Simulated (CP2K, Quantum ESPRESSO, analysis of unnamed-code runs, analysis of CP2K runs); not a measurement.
# Levels of H_Cl in AgCl (Fm-3m), rung by rung (CP2K), part 2 of 2

We place the charge-transition levels of H_Cl in AgCl (Fm-3m) with atom-centred orbitals, then repeat the energies at other levels of method to see what holds. Model: a cell of 64 host atoms with 1 Cl taken out and 1 H put in.

CP2K 2026.2; CP2K Gaussian and plane waves DFT, PBEsol, SR-DZVP basis, GTH potentials; charged supercells in a uniform background, point-charge correction with alignment at far sites; energies and band edges count from a defect-free reference that was run again at each level.

So far. Step 2 (Band edges): The gap at this level is 0.65 eV.

### Step 3. Relaxing each charge state (continued)

Level of this step: CP2K Gaussian and plane waves DFT, PBEsol, SR-DZVP basis, GTH potentials; relaxation of all atoms of a defect supercell at fixed charge in a uniform background (CP2K).

The steps of the relaxation:

```csv
step,energy less that of the first step (eV)
0,0.0000
1,-0.6504
2,-1.1460
3,-1.2079
4,-1.4724
5,-1.6397
6,-1.7649
7,-1.8144
8,-1.8254
9,-1.8370
10,-1.8391
11,-1.8432
12,-1.8421
```

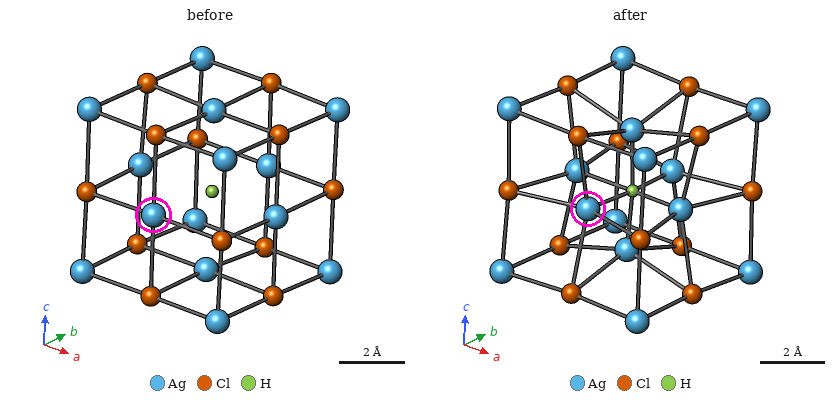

Before and after: the atoms that start within 5 Å of the centre. Ag12, which moves most, is ringed if it is among them.

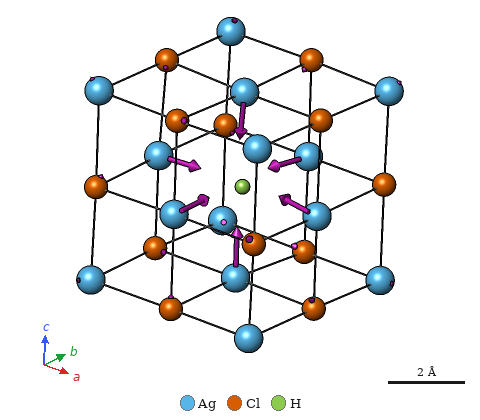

Displacements in the relaxation near the centre, exaggerated; the longest in the cell stands for 0.74 Å.

The atoms that moved most (Å):

```csv
atom,dx,dy,dz,length
Ag12,-0.054,0.743,-0.011,0.745
Ag28,-0.068,-0.694,0.033,0.698
Ag57,-0.672,0.076,0.036,0.678
Ag19,-0.028,0.016,0.669,0.670
Ag27,-0.049,0.013,-0.640,0.642
Ag25,0.607,0.060,0.002,0.610
Cl15,0.002,-0.154,0.004,0.154
Cl63,0.126,0.026,0.005,0.128
```

Neighbours of H31 at the end:

```csv
atom,distance (Å)
Ag57,2.003
Ag19,2.036
Ag28,2.061
Ag27,2.063
Ag12,2.095
Ag25,2.235
Cl62,3.766
Cl53,3.769
Cl61,3.785
Cl24,3.796
Cl32,3.818
Cl46,3.827
```

Energies on the run's own zero. States near gap, by row:

```csv
spin,k,band,energy (eV),filled by count
up,0,282,3.523,1
up,0,283,3.529,1
up,0,284,3.534,1
up,0,285,3.534,1
up,0,286,4.428,1
up,0,287,5.823,0
up,0,288,5.824,0
up,0,289,5.829,0
up,0,290,6.013,0
down,0,281,3.526,1
down,0,282,3.527,1
down,0,283,3.531,1
down,0,284,3.536,1
down,0,285,3.537,1
down,0,286,4.471,0
down,0,287,5.847,0
down,0,288,5.848,0
down,0,289,5.858,0
```

The states that were run, at the zone centre alone, on 1 thread of Arm Neoverse V2, shared host:

```csv
charge,moment (μB),outcome,structures computed,largest displacement of a host atom from its site (Å),lowest empty less highest filled level (eV)
+1,1,not converged,-,-,-
0,0,converged,31,0.86,0.99
−1,1,converged,13,0.73,0.04
```

Against the host's sites the lattice moves most at charge 0 (0.86 Å); the smallest move among the states is 0.73 Å.

### Step 4. Corrections and levels

A charged cell interacts with its images and the background. The point-charge term, screened by the static dielectric constant, takes that out, and the potential far from the defect is aligned with the host's. Chemical potentials: Ag (fcc), Cl (Cl2 molecule) and H (H2 molecule), run alike.

By state, in eV; the first energy still holds the atoms taken out or put in:

```csv
charge,moment (μB),"energy over the host, electrons at the valence top",point-charge term,potential shift at far sites,its spread,correction
−1,1,392.315,0.146,-0.021,0.046,0.167
0,0,391.369,0.000,-,-,0.000
```

Potentials at atomic sites for charge −1, some of the atoms; distances and the model charge refer to the site on which the defect was built:

```csv
atom,distance from that site (Å),potential less the host's (eV),point-charge model (eV)
Ag19,2.011,-1.022,0.283
Cl53,3.788,-0.064,0.033
Cl46,3.839,-0.034,0.030
Ag50,4.761,-0.087,-0.019
Ag10,4.846,-0.085,-0.022
Ag51,6.112,-0.059,-0.035
Ag3,6.146,-0.060,-0.035
Cl37,6.744,-0.128,-0.054
Cl64,6.775,-0.111,-0.055
Cl7,7.822,0.039,-0.060
Ag35,8.295,-0.086,-0.071
```

Over the charge states the far sites scatter by a standard deviation of up to 0.05 eV about the model once its mean shift is taken off, which is the uncertainty of the alignment.

Limit set by the element alone; other compounds of these elements are not counted. Chemical potentials from the elements' reference states: Ag 0.00 eV, Cl -0.94 eV, H 0.00 eV. Formation energies (Ag-rich), with the Fermi level at the valence top and at the conduction bottom (gap 0.65 eV):

```csv
charge,at valence top (eV),at conduction bottom (eV),correction included (eV)
0,-0.05,-0.05,0.00
−1,1.07,0.42,0.17
```

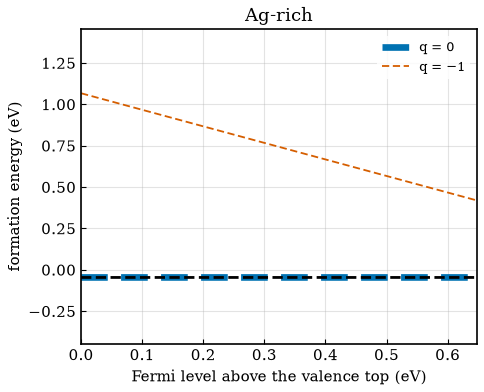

Formation energy against Fermi level; the thick line follows the lowest charge state.

Limit set by the element alone; other compounds of these elements are not counted. Chemical potentials from the elements' reference states: Cl 0.00 eV, Ag -0.94 eV, H 0.00 eV. Formation energy by charge state (Cl-rich; gap 0.65 eV):

```csv
charge,at valence top (eV),at conduction bottom (eV),correction included (eV)
0,0.90,0.90,0.00
−1,2.01,1.36,0.17
```

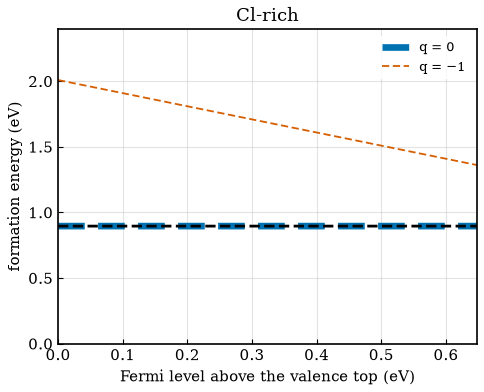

Formation energy against Fermi level; the thick line follows the lowest charge state.

So at this level: (0/−1) at 1.11 eV (0.95 without the correction), in a gap of 0.65 eV. (0/−1) lies outside the gap, so the charge beyond is not the lowest at any Fermi level in the gap, within the error of the correction. At charge −1, 16 % of the majority spin lies within 4 Å of the centre, against 19 % for an even spread, which points to a carrier spread as in a band; the levels next to it are then no levels of a bound state. At the zone centre alone a defect band is sampled at one point, which in cells of this size can move these levels by tenths of an eV or more.

### Step 5. CP2K, HSE06, UZH-DZVP, ADMM, Γ

PBEsol makes the gap too small and spreads bound carriers. HSE06 mixes in exact exchange, which the auxiliary density matrix method (ADMM) makes affordable here, with the basis and potentials made for hybrids (UZH-DZVP); a short PBE run supplies the starting orbitals and screens the integrals. The structures are kept, so only the electrons respond.

The input, defect.inp:

```
&GLOBAL
  PROJECT defect
  RUN_TYPE ENERGY
  PRINT_LEVEL LOW
&END GLOBAL
&FORCE_EVAL
  METHOD QS
  &DFT
    BASIS_SET_FILE_NAME BASIS_MOLOPT_UZH
    BASIS_SET_FILE_NAME BASIS_ADMM_UZH
    POTENTIAL_FILE_NAME POTENTIAL_UZH
    UKS T
    MULTIPLICITY 2
    CHARGE -1
    &AUXILIARY_DENSITY_MATRIX_METHOD
      ADMM_TYPE ADMM2
      EXCH_CORRECTION_FUNC PBEX
    &END AUXILIARY_DENSITY_MATRIX_METHOD
    WFN_RESTART_FILE_NAME start-RESTART.wfn
    &MGRID
      CUTOFF 500
      REL_CUTOFF 45
      NGRIDS 5
    &END MGRID
    &QS
      METHOD GPW
      MIN_PAIR_LIST_RADIUS -1
      EPS_DEFAULT 1.0E-10
    &END QS
    &SCF
      SCF_GUESS RESTART
      EPS_SCF 1.0E-6
      MAX_SCF 16
      &OT ON
        MINIMIZER DIIS
        PRECONDITIONER FULL_SINGLE_INVERSE
        ENERGY_GAP 0.001
      &END OT
      &OUTER_SCF ON
        EPS_SCF 1.0E-6
        MAX_SCF 12
      &END OUTER_SCF
    &END SCF
    &XC
      &XC_FUNCTIONAL
        &HYB_GGA_XC_HSE06
        &END HYB_GGA_XC_HSE06
      &END XC_FUNCTIONAL
      &HF
        FRACTION 0.25
        &SCREENING
          EPS_SCHWARZ 1.0E-6
          SCREEN_ON_INITIAL_P T
        &END SCREENING
        &MEMORY
          MAX_MEMORY 1265
        &END MEMORY
        &INTERACTION_POTENTIAL
          POTENTIAL_TYPE SHORTRANGE
          OMEGA 0.11
        &END INTERACTION_POTENTIAL
      &END HF
    &END XC
    &PRINT
      &MULLIKEN ON
        &EACH
          QS_SCF 0
          GEO_OPT 0
          CELL_OPT 0
          MD 0
        &END EACH
        ADD_LAST NUMERIC
      &END MULLIKEN
      &MO_CUBES ON
        NHOMO 8
        NLUMO 5
        WRITE_CUBE F
        &EACH
          QS_SCF 0
          GEO_OPT 0
          CELL_OPT 0
          MD 0
        &END EACH
        ADD_LAST NUMERIC
      &END MO_CUBES
      &E_DENSITY_CUBE ON
        STRIDE 2 2 2
        &EACH
          QS_SCF 0
          GEO_OPT 0
          CELL_OPT 0
          MD 0
        &END EACH
        ADD_LAST NUMERIC
      &END E_DENSITY_CUBE
      &V_HARTREE_CUBE ON
        STRIDE 2 2 2
        &EACH
          QS_SCF 0
          GEO_OPT 0
          CELL_OPT 0
          MD 0
        &END EACH
        ADD_LAST NUMERIC
      &END V_HARTREE_CUBE
    &END PRINT
  &END DFT
  &SUBSYS
    &CELL
      A 11.0906520000 0.0000000000 0.0000000000
      B 0.0000000000 11.0906520000 0.0000000000
      C 0.0000000000 0.0000000000 11.0906520000
      PERIODIC XYZ
    &END CELL
    &COORD
      Ag  0.0170370000 -0.0051190000 -0.0011220000
      Ag  0.0159730000 2.7679560000 2.7538510000
[... 9 atom lines left out ...]
      Ag  2.7694900000 3.4985760000 5.5355880000
[... 6 atom lines left out ...]
      Ag  2.7410600000 5.5733130000 3.5002480000
[... 7 atom lines left out ...]
      Ag  2.7354930000 5.5542460000 7.5928810000
      Ag  2.7430620000 7.6501630000 5.5563910000
[... 2 atom lines left out ...]
      H   2.8433720000 5.5920190000 5.5332810000
[... 25 atom lines left out ...]
      Ag  4.8462510000 5.5537780000 5.5411270000
[... 6 atom lines left out ...]
      Cl  8.3183490000 8.3133900000 8.3042110000
    &END COORD
    &KIND Ag
      BASIS_SET DZVP-MOLOPT-PBE0-GTH-q11
      POTENTIAL GTH-PBE0-q11
      BASIS_SET AUX_FIT admm-dz-q11
    &END KIND
    &KIND Cl
      BASIS_SET DZVP-MOLOPT-PBE0-GTH-q7
      POTENTIAL GTH-PBE0-q7
      BASIS_SET AUX_FIT admm-dz-q7
    &END KIND
    &KIND H
      BASIS_SET DZVP-MOLOPT-PBE0-GTH-q1
      POTENTIAL GTH-PBE0-q1
      BASIS_SET AUX_FIT admm-dz-q1
    &END KIND
    &PRINT
      &ATOMIC_COORDINATES ON
      &END ATOMIC_COORDINATES
      &CELL ON
      &END CELL
    &END PRINT
  &END SUBSYS
  &PRINT
    &FORCES ON
    &END FORCES
  &END PRINT
&END FORCE_EVAL
```

The input, start.inp:

```
&GLOBAL
  PROJECT start
  RUN_TYPE ENERGY
  PRINT_LEVEL LOW
&END GLOBAL
&FORCE_EVAL
  METHOD QS
  &DFT
    BASIS_SET_FILE_NAME BASIS_MOLOPT_UZH
    BASIS_SET_FILE_NAME BASIS_ADMM_UZH
    POTENTIAL_FILE_NAME POTENTIAL_UZH
    UKS T
    MULTIPLICITY 2
    CHARGE -1
    &MGRID
      CUTOFF 500
      REL_CUTOFF 45
      NGRIDS 5
    &END MGRID
    &QS
      METHOD GPW
      EPS_DEFAULT 1.0E-10
    &END QS
    &SCF
      SCF_GUESS ATOMIC
      EPS_SCF 1.0E-4
      MAX_SCF 16
      &OT ON
        MINIMIZER DIIS
        PRECONDITIONER FULL_ALL
        ENERGY_GAP 0.001
      &END OT
      &OUTER_SCF ON
        EPS_SCF 1.0E-4
        MAX_SCF 12
      &END OUTER_SCF
    &END SCF
    &XC
      &XC_FUNCTIONAL PBE
      &END XC_FUNCTIONAL
    &END XC
    &PRINT
      &MULLIKEN ON
        &EACH
          QS_SCF 0
          GEO_OPT 0
          CELL_OPT 0
          MD 0
        &END EACH
        ADD_LAST NUMERIC
      &END MULLIKEN
      &MO_CUBES ON
        NHOMO 8
        NLUMO 5
        WRITE_CUBE F
        &EACH
          QS_SCF 0
          GEO_OPT 0
          CELL_OPT 0
          MD 0
        &END EACH
        ADD_LAST NUMERIC
      &END MO_CUBES
    &END PRINT
  &END DFT
  &SUBSYS
    &CELL
      A 11.0906520000 0.0000000000 0.0000000000
      B 0.0000000000 11.0906520000 0.0000000000
      C 0.0000000000 0.0000000000 11.0906520000
      PERIODIC XYZ
    &END CELL
    &COORD
      Ag  0.0170370000 -0.0051190000 -0.0011220000
      Ag  0.0159730000 2.7679560000 2.7538510000
[... 9 atom lines left out ...]
      Ag  2.7694900000 3.4985760000 5.5355880000
[... 6 atom lines left out ...]
      Ag  2.7410600000 5.5733130000 3.5002480000
[... 7 atom lines left out ...]
      Ag  2.7354930000 5.5542460000 7.5928810000
      Ag  2.7430620000 7.6501630000 5.5563910000
[... 2 atom lines left out ...]
      H   2.8433720000 5.5920190000 5.5332810000
[... 25 atom lines left out ...]
      Ag  4.8462510000 5.5537780000 5.5411270000
[... 6 atom lines left out ...]
      Cl  8.3183490000 8.3133900000 8.3042110000
    &END COORD
    &KIND Ag
      BASIS_SET DZVP-MOLOPT-PBE0-GTH-q11
      POTENTIAL GTH-PBE0-q11
    &END KIND
    &KIND Cl
      BASIS_SET DZVP-MOLOPT-PBE0-GTH-q7
      POTENTIAL GTH-PBE0-q7
    &END KIND
    &KIND H
      BASIS_SET DZVP-MOLOPT-PBE0-GTH-q1
      POTENTIAL GTH-PBE0-q1
    &END KIND
    &PRINT
      &ATOMIC_COORDINATES ON
      &END ATOMIC_COORDINATES
      &CELL ON
      &END CELL
    &END PRINT
  &END SUBSYS
  &PRINT
    &FORCES ON
    &END FORCES
  &END PRINT
&END FORCE_EVAL
```

Started as:

```sh
$ OMP_NUM_THREADS=1 cp2k.psmp -i start.inp -o start.out
$ OMP_NUM_THREADS=1 cp2k.psmp -i defect.inp -o defect.out
```

Numbers of over 12 decimals in the logs are rounded to 6 here.

The log of the run:

```text
CP2K| version string:                                       CP2K version 2026.2
 CP2K| Input file name                                                defect.inp

[...]
GLOBAL| Basis set file name                                    BASIS_MOLOPT_UZH
 GLOBAL| Potential file name                                       POTENTIAL_UZH
[...]
GLOBAL| Project name                                                     defect
 GLOBAL| Run type                                                         ENERGY
[...]
GLOBAL| Total number of message passing processes                             1
 GLOBAL| Number of threads for this process                                    1
[...]
CELL| Volume [angstrom^3]:                                          1364.178608
 CELL| Vector a [angstrom]:      11.091     0.000     0.000   |a| =    11.090652
 CELL| Vector b [angstrom]:       0.000    11.091     0.000   |b| =    11.090652
 CELL| Vector c [angstrom]:       0.000     0.000    11.091   |c| =    11.090652
 CELL| Angle (b,c), alpha [degree]:                                    90.000000
 CELL| Angle (a,c), beta  [degree]:                                    90.000000
 CELL| Angle (a,b), gamma [degree]:                                    90.000000
 CELL| Numerically orthorhombic:                                             YES
 CELL| Periodicity                                                           XYZ

[...]
TOTAL NUMBERS AND MAXIMUM NUMBERS

  Total number of            - Atomic kinds:                                   3
                             - Atoms:                                         64
                             - Shell sets:                                    64
[...]
#  Atom  Element  Kind  Atomic population (alpha,beta) Net charge  Spin moment
       1     Ag       1         5.304675     5.263612     0.431713     0.041063
       2     Ag       1         5.305903     5.258834     0.435264     0.047069
       3     Ag       1         5.286125     5.248340     0.465535     0.037784
[...]
63     Cl       2         3.729303     3.735603    -0.464906    -0.006300
      64     Cl       2         3.737560     3.745098    -0.482658    -0.007539
 # Total charge and spin      286.000000   285.000000    -1.000000     1.000000

 !-----------------------------------------------------------------------------!

  Eigenvalues of the occupied subspace spin            1
 ---------------------------------------------
      -0.50884391     -0.50111984     -0.50103729     -0.50095877
      -0.49910525     -0.49786604     -0.49774962     -0.49593014
      -0.49568578     -0.49564364     -0.49529736     -0.49521699
[...]
0.09319076      0.17310591
 Fermi Energy [eV] :    4.710451

  Eigenvalues of the occupied subspace spin            2
 ---------------------------------------------
[...]
0.09329888
 Fermi Energy [eV] :    2.538792

  Using OT eigensolver for additional unoccupied orbitals spin            1
  Lowest Eigenvalues of the unoccupied subspace spin            1
 -----------------------------------------------------
 OT| Eigensolver reached convergence in 97 iterations
       0.23269084      0.23313478      0.23368215      0.23717140
       0.23782479

  Using OT eigensolver for additional unoccupied orbitals spin            2
  Lowest Eigenvalues of the unoccupied subspace spin            2
 -----------------------------------------------------
 OT| Eigensolver reached convergence in 149 iterations
       0.18122720      0.23349329      0.23390266      0.23444354
       0.23894774

 HOMO - LUMO gap [eV] :    1.621388
 HOMO - LUMO gap [eV] :    2.392651

 ENERGY| Total FORCE_EVAL ( QS ) energy [hartree]          -1667.806650
[key lines of the parts left out:]
Total energy:                                             -1667.806650
```

By state, in eV; the first energy still holds the atoms taken out or put in:

```csv
charge,moment (μB),"energy over the host, electrons at the valence top",point-charge term,potential shift at far sites,its spread,correction
−1,1,395.669,0.146,-0.004,0.050,0.150
0,0,393.555,0.000,-,-,0.000
```

Against the first level the gap goes from 0.65 to 2.21 eV, and the level that moves most, (0/−1), from 1.11 to 2.26 eV; counted from the conduction bottom it moves by 0.41 eV, so it follows the conduction band more closely, by this count alone (no common zero is set between the two levels of method). At charge −1, 11 % of the majority spin lies within 4 Å of the centre, against 19 % for an even spread, which points to a carrier spread as in a band; the levels next to it are then no levels of a bound state.

### Step 6. Side by side

Gap and levels in eV, each above its own valence top:

```csv
level of method,gap,(0/−1),runs
"CP2K, PBEsol, SR-DZVP, Γ",0.65,1.11,relaxations
"CP2K, HSE06, UZH-DZVP, ADMM, Γ",2.21,2.26,single points
```

Values below zero or above the gap of their row lie outside the gap.

Formation energies in eV with the Fermi level at the valence top and the elements as references, each run at its own level:

```csv
level of method,0,−1
"CP2K, PBEsol, SR-DZVP, Γ",0.90,2.01
"CP2K, HSE06, UZH-DZVP, ADMM, Γ",2.04,4.30
```

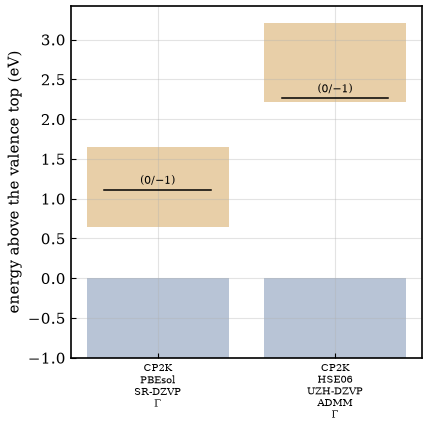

Transition levels between the valence band (below) and the conduction band (above), by level of method.

### Step 7. What came out

```json
{
 "gap of the host (CP2K, PBEsol)": "0.65 eV",
 "gap with HSE06": "2.21 eV",
 "level (0/minus 1), CP2K, HSE06, UZH-DZVP, ADMM, Γ": "2.26 eV above the valence top, near a band edge before or after the correction"
}
```

What this shows: At the level trusted most (CP2K, HSE06, UZH-DZVP, ADMM, Γ) no transition falls inside the gap of 2.21 eV: charge 0 is lowest across it. Charge +1 was not obtained at that level, so the range of the outermost state is not bounded on that side. HSE06, with its own basis and potentials, opens the gap by 1.56 eV, and the levels move by 1.15 eV against the valence top; a relaxation under the hybrid, not done here, would move them further. (0/−1) reaches a band edge before or after the correction; the carrier may then sit in a band, where the point-charge correction doesn't apply and the value depends on how these k-points fill the band, which is not corrected here. CP2K warns that the screened exchange reaches further than half the cell and that total energies may suffer; neither this nor the small auxiliary basis was tested against a larger cell or plane waves, so the hybrid's gap and levels are rough. Not obtained: charge +1 with moment 1 μB (not converged). Only the charges −1 and 0 were placed; others may be stable too. What this leaves open: sampling at the zone centre alone can move energies of charged and open-shell states by tenths of an eV or more in cells of this size; where a gas molecule sets a chemical potential or the host's formation energy, its binding is uncorrected; spin–orbit coupling, which can matter with heavy atoms, is left out.

[Logs are printed without paths, hosts, clocks, repeated set-up lines and the standing remarks that a program may print on its own settings, such as how far it seeks lower states.]

[Hosts, paths, dates, database ids (printed as entryN), source tags and the programs' standing remarks are cut or masked in the printed files.]

[For some hosts the program warned that the k-mesh of the response run may be too coarse for force constants and the static dielectric constant; such warnings are not shown here.]

[Charge tables in the logs are Mulliken or Hirshfeld populations, whose sizes and signs can differ; where basis functions stand at a vacancy, SIESTA counts their charge against the missing atom's valence.]

[In relaxation paths of CP2K, step 0 can be the structure after the first move, since the trajectory file begins there, and the last row can be the final structure solved once more.]

[This study's Quantum ESPRESSO runs used version 7.5.]
